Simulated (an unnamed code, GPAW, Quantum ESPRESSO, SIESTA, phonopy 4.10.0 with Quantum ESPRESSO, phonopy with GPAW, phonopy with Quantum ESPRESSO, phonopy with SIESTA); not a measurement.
## Si: heat capacity C_V against temperature, fitted and tested on a withheld row

System: Si, 1 Si in the cell, space group P6/mmm. Cell as run: a = 2.615, b = 2.615, c = 2.453 Å, angles 90.0, 90.0, 120.0°, 1 atoms.

Method: DFT LDA, scalar-relativistic, plane waves, PseudoDojo norm-conserving pseudopotentials (phonopy 4.10.0 with Quantum ESPRESSO 7.5). Settings shared by all rows: X LDA, P PseudoDojo norm-conserving, cutoff 24 Ry, smearing width 0.00735 Ry, 5×5×5 k-mesh, own relaxed cell on, 3×3×3 supercell, displacement 0.03 Å, n displaced cells 1. These are harmonic frequencies at zero temperature: anharmonic shifts and linewidths and thermal expansion are left out. The q mesh stands for a supercell only 7.4 Å across, so branches between the solved wavevectors are rough. The structure comes from a database and need not be the phase that is stable at ambient conditions.

Harmonic thermodynamic functions per atom, summed by phonopy over a mesh off the zone centre; melting is ignored.

The table, with one value held back:

```tsv
temperature (K)	heat capacity C_V (J/mol-atom/K)
0	0.00
50	3.87
100	12.00
200	19.91
300	22.45
400	23.48
500	?
600	24.28
700	24.45
800	24.56
900	24.64
1000	24.70
```

Fit the rows given and predict the heat capacity C_V at temperature = 500 K.

**Law.** At high temperature the harmonic heat capacity approaches 3R as C_V = 3R (1 − Θ²/20T² + b/T⁴), a parabola in 1/T², with Θ the second-moment Debye temperature. Only rows above 0.85 × 3R are used. In symbols, C_V = c0 + c1 w + c2 w², w = 10⁴/T², with heat capacity C_V in J/mol-atom/K.

**Fit.** Least squares on 7 rows gives c0 = 24.9422, c1 = -24.5457 and c2 = 19.0061.

```tsv
temperature (K)	w	computed	fit	computed − fit
300	0.11111	22.45	22.450	0.000
400	0.0625	23.48	23.482	-0.002
600	0.027778	24.28	24.275	0.005
700	0.020408	24.45	24.449	0.001
800	0.015625	24.56	24.563	-0.003
900	0.012346	24.64	24.642	-0.002
1000	0.01	24.70	24.699	0.001
```

The intercept, 24.94, stands against 3R = 24.94 J/(mol K). From the linear term, Θ = √(−20 × 10⁴ c1 / c0) = 444 K.

**Prediction.** At temperature = 500 K, w = 0.04, so the law predicts 23.991 J/mol-atom/K. The computed value is 23.99 J/mol-atom/K, within one unit of its last digit of the prediction. The row lies between fitted rows, so this is an interpolation. The miss is of the size of the rounding of the printed values.

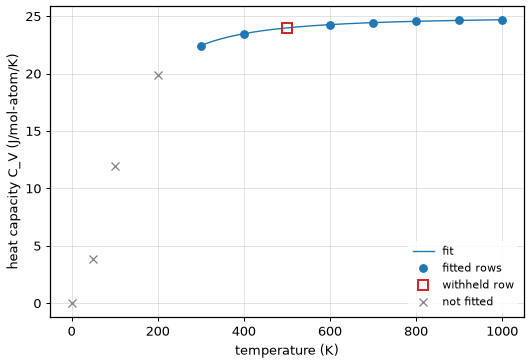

The rows, the fitted law and the withheld row.

Cost of the run (Quantum ESPRESSO, forces on displaced supercells, LDA, Si, 1 atom in the unit cell, k-mesh 5×5×5, supercell 3×3×3): 2.8 min of wall time on 4 threads of Arm Neoverse V1, shared host.

[Host names and launcher messages were left out of these logs when they were recorded.]

[Logs are printed without paths, hosts, clocks, repeated set-up lines and the standing remarks that a program may print on its own settings, such as how far it seeks lower states.]

[Hosts, paths, dates, database ids (printed as entryN), source tags and the programs' standing remarks are cut or masked in the printed files.]
